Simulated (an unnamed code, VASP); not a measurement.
# NaH in two plane-wave programs

Wanted: the spread between two codes on one cell, functional and k mesh.

Main program and level: unnamed code; plane waves, with VASP 6.6.1 beside it; single point at PBE, dielectric response at PBE and single point at LDA.

## (1) The starting structure

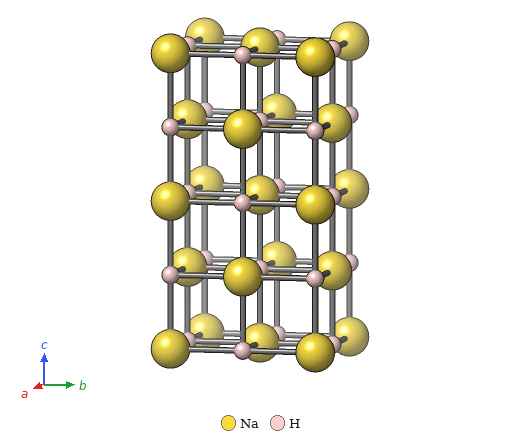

Start, viewed slightly off an axis; sodium yellow, hydrogen pink. 1×1×2 cells are drawn. This picture shows the conventional cell, with its axes. Some periodic images of atoms are drawn too.

As a file:

```xyz
2
Lattice="0.0000 2.4400 2.4400 2.4400 0.0000 2.4400 2.4400 2.4400 0.0000" Properties=species:S:1:pos:R:3 pbc="T T T"
Na    0.0000    0.0000    0.0000
H     2.4400    2.4400    2.4400
```

## (2) VASP: single point, PBE

A single point gives forces, pressure and levels at one fixed geometry, so differences don't come from the geometry; what else differs is listed under the comparison.

Lines of VASP's logs that name or quote its potential files are left out.

The input, INCAR:

```
SYSTEM = NaH
PREC = Accurate
ENCUT = 400
EDIFF = 1E-07
NELM = 100
ISMEAR = 0
SIGMA = 0.05
LREAL = .FALSE.
ALGO = Normal
GGA = PE
NBANDS = 10
LORBIT = 11
LWAVE = .FALSE.
LCHARG = .FALSE.
KPAR = 4
```

The input, POSCAR:

```
NaH
1.0
    0.0000000000      2.4400000000      2.4400000000
    2.4400000000      0.0000000000      2.4400000000
    2.4400000000      2.4400000000      0.0000000000
Na H
1 1
Direct
    0.0000000000      0.0000000000      0.0000000000
    0.5000000000      0.5000000000      0.5000000000
```

The input, KPOINTS:

```
Automatic mesh
0
Gamma
8 8 8
0 0 0
```

Potentials, in the order of the species: Na_pv and H (PBE family, release 64).

Command:

```sh
> mpirun -np 4 vasp_std
```

Numbers of over 12 decimals in the logs are rounded to 6 here.

The program printed:

```text
[banner, memory and clock lines left out]
running    4 mpi-ranks, on    1 nodes
 distrk:  each k-point on    1 cores,    4 groups
 distr:  one band on    1 cores,    1 groups

 POSCAR found type information on POSCAR NaH
 POSCAR found :  2 types and       2 ions
 LDA part: xc-table for (Slater+PW92), standard interpolation
 POSCAR, INCAR and KPOINTS ok, starting setup
 FFT: planning ... GRIDC
 FFT: planning ... GRID_SOFT
 FFT: planning ... GRID
 WAVECAR not read
 entering main loop
       N       E                     dE             d eps       ncg     rms          rms(c)
DAV:   1     0.257350135256E+02    0.25735E+02   -0.41495E+03   592   0.669E+02
DAV:   2    -0.470452412914E+01   -0.30440E+02   -0.30215E+02   596   0.160E+02
DAV:   3    -0.549999713147E+01   -0.79547E+00   -0.79459E+00   706   0.281E+01
DAV:   4    -0.550501695500E+01   -0.50198E-02   -0.50194E-02   678   0.212E+00
DAV:   5    -0.550506884827E+01   -0.51893E-04   -0.51892E-04   642   0.228E-01    0.315E+00
DAV:   6    -0.516887076787E+01    0.33620E+00   -0.34000E-01   672   0.297E+00    0.145E+00
DAV:   7    -0.507909168503E+01    0.89779E-01   -0.32649E-01   628   0.227E+00    0.353E-01
DAV:   8    -0.508391864408E+01   -0.48270E-02   -0.10423E-02   624   0.103E+00    0.657E-02
DAV:   9    -0.508388927960E+01    0.29364E-04   -0.11450E-03   684   0.376E-01    0.219E-02
DAV:  10    -0.508387639014E+01    0.12889E-04   -0.57706E-05   660   0.516E-02    0.433E-03
DAV:  11    -0.508387949584E+01   -0.31057E-05   -0.67201E-06   646   0.119E-02    0.347E-03
DAV:  12    -0.508387951962E+01   -0.23787E-07   -0.34519E-07   650   0.338E-03
   1 F= -.50838795E+01 E0= -.50838795E+01  d E =-.624535E-11
```

Parts of OUTCAR (step 2):

```text
ion  position               nearest neighbor table
   1  0.000  0.000  0.000-
   2  0.500  0.500  0.500-

  LATTYP: Found a face centered cubic cell.
 ALAT       =     4.8800000000

 Subroutine GETGRP returns: Found 48 space group operations
 (whereof 48 operations were pure point group operations)

The static configuration has the point symmetry O_h .

 Found     29 irreducible k-points:

   k-points           NKPTS =     29   k-points in BZ     NKDIM =     29   number of bands    NBANDS=     10

   dimension x,y,z NGX =    24 NGY =   24 NGZ =   24
   dimension x,y,z NGXF=    48 NGYF=   48 NGZF=   48

   ENCUT  =  400.0 eV  29.40 Ry    5.42 a.u.   5.63  5.63  5.63*2*pi/ulx,y,z

   NELECT =       8.0000    total number of electrons

 k-points in reciprocal lattice and weights: Automatic mesh
   0.00000000  0.00000000  0.00000000       0.002
   0.12500000  0.00000000  0.00000000       0.016
   0.25000000  0.00000000  0.00000000       0.016
   0.37500000  0.00000000  0.00000000       0.016
   0.50000000  0.00000000  0.00000000       0.008
   0.12500000  0.12500000  0.00000000       0.012
   0.25000000  0.12500000  0.00000000       0.047
   0.37500000  0.12500000  0.00000000       0.047
   0.50000000  0.12500000  0.00000000       0.047
[...]
-0.37500000  0.50000000  0.12500000       0.023
  -0.25000000  0.50000000  0.25000000       0.012

 average (electrostatic) potential at core
       1 -49.1937       2 -34.2994

 E-fermi :  -0.9919

 k-point     1 :       0.0000    0.0000    0.0000
  band No.  band energies     occupation
      1     -23.3561      2.00000
      2     -23.3561      2.00000
      3     -23.3561      2.00000
      4      -4.7413      2.00000
      5       8.9602      0.00000
      6      14.1771      0.00000
      7      14.1771      0.00000
      8      14.1771      0.00000
      9      14.9687      0.00000
    ...

 k-point     2 :       0.1250    0.0000    0.0000
  band No.  band energies     occupation
      1     -23.3686      2.00000
      2     -23.3576      2.00000
      3     -23.3576      2.00000
      4      -4.4795      2.00000
      5       8.1168      0.00000
      6      11.5863      0.00000
      7      13.3590      0.00000
      8      13.3590      0.00000
      9      15.9807      0.00000
    ...

 k-point     3 :       0.2500    0.0000    0.0000
  band No.  band energies     occupation
      1     -23.3985      2.00000
      2     -23.3612      2.00000
      3     -23.3612      2.00000
      4      -3.7347      2.00000
      5       5.8833      0.00000
      6      10.1198      0.00000
      7      12.5899      0.00000
      8      12.5900      0.00000
      9      15.9431      0.00000
    ...

  Total       -0.2018654     -0.2018654     -0.2018654      0.0000000     -0.0000000      0.0000000
  in kB      -11.1319963    -11.1319963    -11.1319963      0.0000000     -0.0000000      0.0000000
  external PRESSURE =     -11.1319963 kB  Pullay stress =       0.0000000 kB

  energy-cutoff  :      400.00
  volume of cell :       29.05
      direct lattice vectors                 reciprocal lattice vectors
     0.000000000  2.440000000  2.440000000    -0.204918033  0.204918033  0.204918033
     2.440000000  0.000000000  2.440000000     0.204918033 -0.204918033  0.204918033
     2.440000000  2.440000000  0.000000000     0.204918033  0.204918033 -0.204918033

 POSITION                                       TOTAL-FORCE (eV/Angst)
 -----------------------------------------------------------------------------------
      0.00000      0.00000      0.00000         0.000000      0.000000      0.000000
      2.44000      2.44000      2.44000        -0.000000     -0.000000     -0.000000
 -----------------------------------------------------------------------------------
    total drift:                                0.000000     -0.000000     -0.000000

  FREE ENERGIE OF THE ION-ELECTRON SYSTEM (eV)
  ---------------------------------------------------
  free  energy   TOTEN  =        -5.0838795196 eV

  energy  without entropy=       -5.0838795196  energy(sigma->0) =       -5.08387952

 total charge
# of ion       s       p       d       tot
------------------------------------------
    1        0.058   5.985   0.000   6.043
    2        0.513   0.000   0.000   0.513
--------------------------------------------------
tot          0.571   5.985   0.000   6.557

[... 3 further parts left out ...]
```

The run ends at a pressure of -1.11 GPa.

## (3) the unnamed code: single point, PBE

The unnamed code runs on its default PAW (the set named soft_2) files.

The same cell, functional, mesh and smearing now go to the unnamed code, which takes its cutoff from its data sets.

The input, input.yaml:

```yaml
crystal:
  lattice:
    - [0.0, 2.44, 2.44]
    - [2.44, 0.0, 2.44]
    - [2.44, 2.44, 0.0]
  atoms:
    - { symbol: Na, position: [0.0, 0.0, 0.0] }
    - { symbol: H, position: [0.5, 0.5, 0.5] }
hamiltonian:
  xc: pbe
  pseudopotentials: { kind: paw }
kpoints:
  mp_grid: { grid: [8, 8, 8] }
scf:
  occupations: { method: gaussian, width: 0.05 }
  n_extra_bands: 4
output:
  forces: true
  stress: true
  eigenvalues: true
```

Command:

```sh
> dft run input.yaml --threads 2 --pin off --max-ram 4608MiB --backend cpu --events-out ev --progress --plain --runs-dir out
```

The program printed:

```text
scf.n_extra_bands = 4 over 5 filled bands (N_el = 10.0): the run solves 9 bands
Engine: dft, aarch64-unknown-linux-gnu
Pseudopotentials: kind: paw
Pseudopotential: Na, paw, valence charge 9, recommended cutoff 420 eV (normal), Na.paw
Pseudopotential: H, paw, valence charge 1, recommended cutoff 420 eV (normal), H.paw
Functional definition: PBE
  parameter kappa = 0.804
  parameter beta = 0.066725
  exchange = pbe_x(kappa = kappa, mu = beta*pi^2/3)
  correlation = pbe_c(beta = beta)
Crystal: 2 atoms, lattice volume = 29.054 Å³
Basis set: ecut = 420 eV, 537 PW (Γ), exchange–correlation on 48×48×48 points (8 copies of the dense FFT grid, shifted against one another)
Bands: 9, of which v1, the nominal top of the filled ones, is band 5 counted from 1 (4 counted from 0)
Symmetry: 48 space group operations
Space group: Fm-3m (ITA 225), of the structure as read, at distance tolerance 3.1e-5 Å
k-points: 29 of 512
Non-local potential: Na, projectors of the file, l = 0: 3, l = 1: 2, l = 2: 1
Non-local potential: H, projectors of the file, l = 0: 2, l = 1: 1
PAW form: soft (Blöchl's): semilocal exchange-correlation on the pseudo side does not see the compensation charge
PAW one-centre angular grid: Na, 110 points (default); XC on 64 Gauss nodes
PAW one-centre angular grid: H, 110 points (default); XC on 64 Gauss nodes
Initial density: superposition of atomic densities (neutral atoms: chi_scale 0, normalization atom), corrected by the library's trained network
Initial wavefunctions: pseudopotential atomic-orbital guess
Functional: x = pbe(κ = 0.804, μ = 0.219515), c = pbe(β = 0.066725)
SCF iter   1: F=—  HF=-1502.678922 eV  |F-HF|=—  |Δ(HF+E_count)|=         —  Δρ=4.41e-4  dr2=3.99e-5  ethr=1.77e-3  ⟨swp⟩=5.1  Hψ=1704  notcnv=0
preconditioner: auto → none  [insulator: Δε(μ)=3.703 eV  Ē_g=10.924 eV  σ=0.050 eV  W_gap=1.00  n_scr=8 (ndim 8)  ℏωp=9.7 eV  f_vac=0.000  D(μ)=0.00/eV (n_scr^D=0)  ε∞_Penn≈1.8]
SCF iter   2: F=—  HF=-1502.678745 eV  |F-HF|=—  |Δ(HF+E_count)|=   1.77e-4  Δρ=3.38e-4  dr2=2.52e-5  ethr=3.99e-7  ⟨swp⟩=2.4  Hψ=651  notcnv=0
SCF iter   3: F=—  HF=-1502.678770 eV  |F-HF|=—  |Δ(HF+E_count)|=   2.54e-5  Δρ=7.42e-5  dr2=6.47e-7  ethr=2.52e-7  ⟨swp⟩=2.2  Hψ=305  notcnv=0
iter 4 did not close the SCF: its close was put off for the readings that it lacked (scf_convergence_deferred on its scf_iter line)
SCF iter   4: F=-1502.678773 eV  HF=-1502.678773 eV  |F-HF|=3.44e-7  |Δ(HF+E_count)|=   2.67e-6  Δρ=2.68e-5  dr2=9.31e-8  ethr=6.47e-9  ⟨swp⟩=2.6  Hψ=354  notcnv=0
iter 5 did not close the SCF: its close was put off for the readings that it lacked (scf_convergence_deferred on its scf_iter line)
SCF iter   5: F=-1502.678773 eV  HF=-1502.678773 eV  |F-HF|=7.65e-10  |Δ(HF+E_count)|=   3.84e-7  Δρ=2.75e-6  dr2=1.71e-9  ethr=9.31e-10  ⟨swp⟩=3.0  Hψ=406  notcnv=0
SCF iter   6: F=-1502.678773 eV  HF=-1502.678773 eV  |F-HF|=1.28e-10  |Δ(HF+E_count)|=  3.83e-10  Δρ=9.38e-7  dr2=2.25e-10  ethr=1.71e-11  ⟨swp⟩=1.0  Hψ=667  notcnv=0
SCF 1 converged in 6 iterations: F = -1502.678773 eV  dr2 = 2.25e-10
  greatest PAW one-centre occupation: 0.999 electrons in one spin orbital (limit 2), on the Na atom at site 0 (counted from 0), in its partial waves of l = 0
SCF converged after 6 iterations
Free energy (F): -1502.678773 eV
Harris-Foulkes:  -1502.678773 eV  (|F-HF|=1.28e-10)
Internal energy: -1502.678773 eV  (E = F + TS)
E sigma→0 (E₀):  -1502.678773 eV
Fermi energy:    2.536003 eV
--- Per-component energies (eV) ---
  E_band       = -229.076193
  E_kinetic    = 133.971566
  E_local      = -1338.351254  (includes V_loc(G=0)·N_el)
  E_nonlocal   = 116.498894
  E_hartree    = 480.475369
  E_xc         = -48.092778
  E_vxc        = -61.851517  (∫ρ·V_xc dr)
  E_paw        = -263.560128  (= ΣΔE_a)
  E_vpaw       = -40.293356  (= ΣTr[D̂ρ^β])
  E_aug_tail   = -0.001215  (compensation charges beyond the density's cutoff)
  E_ewald      = -583.619228
  E_smearing   = -0.000000  (= −TS)
  E_closure    = 0.000000  (closes the sum)
  Σ components = -1502.678773   (vs F -1502.678773, Δ=0.00e0)
--- Forces (eV/Å), atoms counted from 1 ---
  atom   1  Na    -0.00000000     0.00000000    -0.00000000
  atom   2  H      0.00000000    -0.00000000     0.00000000
  max |Σ_I F_I| component: 1.24e-30 eV/Å
--- Stress (GPa, compression-positive) ---
       -0.653056       0.000000       0.000000
        0.000000      -0.653056      -0.000000
        0.000000       0.000000      -0.653056
  P = ⅓ Tr σ = -0.6531 GPa (-6.531 kbar)
--- Band table (eV; the first three rows and the last of 29) ---
  k-point 0: bands = ["-49.5965", "-21.4787", "-21.4787", "-21.4787", "-2.8496", "10.8463", "16.0605", "16.0605", "16.0605"]
  k-point 1: bands = ["-49.5956", "-21.4912", "-21.4802", "-21.4802", "-2.5889", "10.0019", "13.4708", "15.2413", "15.2413"]
  k-point 2: bands = ["-49.5936", "-21.5212", "-21.4838", "-21.4838", "-1.8474", "7.7687", "12.0030", "14.4727", "14.4727"]
  k-point 28: bands = ["-49.5888", "-21.5308", "-21.5308", "-21.5093", "0.6790", "6.6305", "6.6305", "8.8801", "16.7030"]
```

Run time: 0.74 s. Hardware: 2 threads of Arm Neoverse N1, shared host; peak memory 0.25 GiB.

In the SCF lines HF is the Harris–Foulkes energy and dr2 the Hartree energy of the density residual, in eV; the loop may stop once dr2 is under the threshold and the program's other checks hold. Hψ counts applications of the Hamiltonian.

The run ends at a pressure of -0.65 GPa.

## (4) Side by side

Known differences besides the PAW data sets themselves: the data sets hold 10 valence electrons in the unnamed code (default PAW (the set named soft_2) files) and 8 in VASP; the cutoff is 420 eV in the unnamed code and 400 eV in VASP; VASP leaves aspherical gradient terms in its spheres out (LASPH is not set), the unnamed code keeps them. Total energies have different zeros and are not compared.

Compared:

| quantity | unnamed code | VASP | difference |
| --- | --- | --- | --- |
| pressure (GPa) | -0.65 | -1.11 | +0.46 |
| gap on the k mesh (eV) | 3.714 | 3.707 | +0.006 |

The unnamed code's pressure holds a Pulay correction of 0.06 GPa; VASP's holds none.

## (5) VASP: dielectric response, PBE

The response to a field tests empty states and converges slowly with the mesh.

The input, INCAR:

```
SYSTEM = NaH
PREC = Accurate
ENCUT = 400
EDIFF = 1E-08
NELM = 100
ISMEAR = 0
SIGMA = 0.01
LREAL = .FALSE.
ALGO = Normal
GGA = PE
NBANDS = 10
LWAVE = .FALSE.
LCHARG = .FALSE.
KPAR = 4
LEPSILON = .TRUE.
```

POSCAR is that of step 2.

The input, KPOINTS:

```
Automatic mesh
0
Gamma
12 12 12
0 0 0
```

Command:

```sh
> mpirun -np 4 vasp_std
```

The program printed:

```text
[... set-up lines as in an earlier step ...]
 entering main loop
       N       E                     dE             d eps       ncg     rms          rms(c)
DAV:   1     0.253155779312E+02    0.25316E+02   -0.41571E+03  1448   0.672E+02
DAV:   2    -0.464394458475E+01   -0.29960E+02   -0.29611E+02  1492   0.157E+02
DAV:   3    -0.549970632780E+01   -0.85576E+00   -0.85499E+00  1756   0.285E+01
DAV:   4    -0.550507661307E+01   -0.53703E-02   -0.53698E-02  1632   0.222E+00
[...]
DAV:  13    -0.508392784092E+01   -0.46128E-07   -0.87740E-09  1636   0.638E-04    0.130E-04
DAV:  14    -0.508392786828E+01   -0.27353E-07   -0.30900E-10   828   0.102E-04    0.131E-05
DAV:  15    -0.508392786863E+01   -0.34856E-09   -0.50944E-11   774   0.457E-05
   1 F= -.50839279E+01 E0= -.50839279E+01  d E =-.114834E-22
 Linear response reoptimize wavefunctions to high precision
DAV:   1    -0.508392786825E+01    0.37721E-09   -0.44837E-12   812   0.213E-05
DAV:   2    -0.508392786823E+01    0.13642E-10   -0.58489E-13   772   0.674E-06
 Linear response G [H, r] |phi>, progress :
  Direction:   1
[...]
RMM:   9    -0.198278317376E+00    0.59184E-05   -0.10068E-09  6180   0.232E-04    0.496E-05
RMM:  10    -0.198275454693E+00    0.28627E-05   -0.11514E-10  4827   0.577E-05    0.218E-06
 change of polarisation eV/A/(eV/A) component  2 :    -0.066     0.340     0.000
 dielectric tensor                  component  2 :    -0.410     3.115     0.002
 Linear response to external field, progress :
  Direction:   3
       N       E                     dE             d eps       ncg     rms          rms(c)
RMM:   1    -0.170127172818E+00   -0.17013E+00   -0.32003E-01  3961   0.307E+00
RMM:   2    -0.173319396607E+00   -0.31922E-02   -0.36533E-03  6255   0.415E-01    0.516E-01
RMM:   3    -0.174153953836E+00   -0.83456E-03   -0.14322E-03  5984   0.196E-01    0.316E-01
RMM:   4    -0.195491225283E+00   -0.21337E-01   -0.40930E-03  5862   0.339E-01    0.335E-02
[...]
RMM:   8    -0.198284243362E+00   -0.45109E-04   -0.14228E-08  6247   0.820E-04    0.135E-04
RMM:   9    -0.198278291128E+00    0.59522E-05   -0.10891E-09  6185   0.233E-04    0.493E-05
RMM:  10    -0.198275438568E+00    0.28526E-05   -0.27299E-10  4831   0.582E-05    0.219E-06
 change of polarisation eV/A/(eV/A) component  3 :    -0.007    -0.037     0.340
 dielectric tensor                  component  3 :    -0.045    -0.231     3.115
 Born effective charges drift removed
```

Parts of OUTCAR (step 5):

```text
  Total       -0.2023179     -0.2023179     -0.2023179     -0.0000000      0.0000000     -0.0000000
  in kB      -11.1569505    -11.1569505    -11.1569505     -0.0000000      0.0000000     -0.0000000
  external PRESSURE =     -11.1569505 kB  Pullay stress =       0.0000000 kB

 POSITION                                       TOTAL-FORCE (eV/Angst)
 -----------------------------------------------------------------------------------
      0.00000      0.00000      0.00000        -0.000000     -0.000000     -0.000000
      2.44000      2.44000      2.44000         0.000000      0.000000      0.000000
 -----------------------------------------------------------------------------------
    total drift:                                0.000000     -0.000000     -0.000000

 MACROSCOPIC STATIC DIELECTRIC TENSOR (including local field effects in DFT)
 ------------------------------------------------------
           3.115021     0.000000     0.000000
           0.000000     3.115021     0.000000
          -0.000000     0.000000     3.115021
 ------------------------------------------------------

[... 1 part as in an earlier step ...]

[... 1 further part left out ...]
```

## (6) the unnamed code: dielectric response, PBE

The same cell, functional and mesh now go to the unnamed code, which takes its cutoff from its data sets.

input.yaml, the sections that differ from step 3:

```yaml
kpoints:
  mp_grid: { grid: [12, 12, 12] }
scf:
  occupations: { method: fixed }
dielectric:
  method: response
# crystal, hamiltonian: as in step 3
# output: removed
```

Command:

```sh
> dft run input.yaml --threads 2 --pin off --max-ram 4608MiB --backend cpu --events-out ev --progress --plain --runs-dir out
```

The program printed:

```text
[...]
Crystal: 2 atoms, lattice volume = 29.054 Å³
Basis set: ecut = 420 eV, 537 PW (Γ), exchange–correlation on 48×48×48 points (8 copies of the dense FFT grid, shifted against one another)
Bands: 9, of which v1, the nominal top of the filled ones, is band 5 counted from 1 (4 counted from 0)
Symmetry: 48 space group operations
k-points: 163 of 1728 (irreducible under 8 space group operations, time reversal used)
[...]
Born effective charges Z* (e; rows j = field, columns β = displacement):
    site 0:
         0.98098   -0.00000    0.00000
         0.00000    0.98098    0.00000
         0.00000    0.00000    0.98098
    site 1:
        -0.98098    0.00000    0.00000
        -0.00000   -0.98098   -0.00000
         0.00000   -0.00000   -0.98098
  Z* charge neutrality: 7.794e-7 e pre-enforcement
  k-mesh period / interband length: 41.4 Å / 1.41 Å = 29.35 at k = (0.0000, 0.0000, -0.5000), direct gap 4.557 eV — 14 or more, which is no proof of convergence
[key lines of the parts left out:]
SCF converged after 8 iterations
Free energy (F): -1502.678795 eV
Fermi energy:    0.679033 eV
```

Run time: 8.6 s. Hardware: 2 threads; peak memory 0.34 GiB.

[end of part 1 of 2]

[Lines on the potential files, build, host, timing and source positions are cut from VASP's logs without a mark.]

[Logs are printed without paths, hosts, clocks, repeated set-up lines and the standing remarks that a program may print on its own settings, such as how far it seeks lower states.]

[Hosts, paths, dates, database ids (printed as entryN), source tags and the programs' standing remarks are cut or masked in the printed files.]
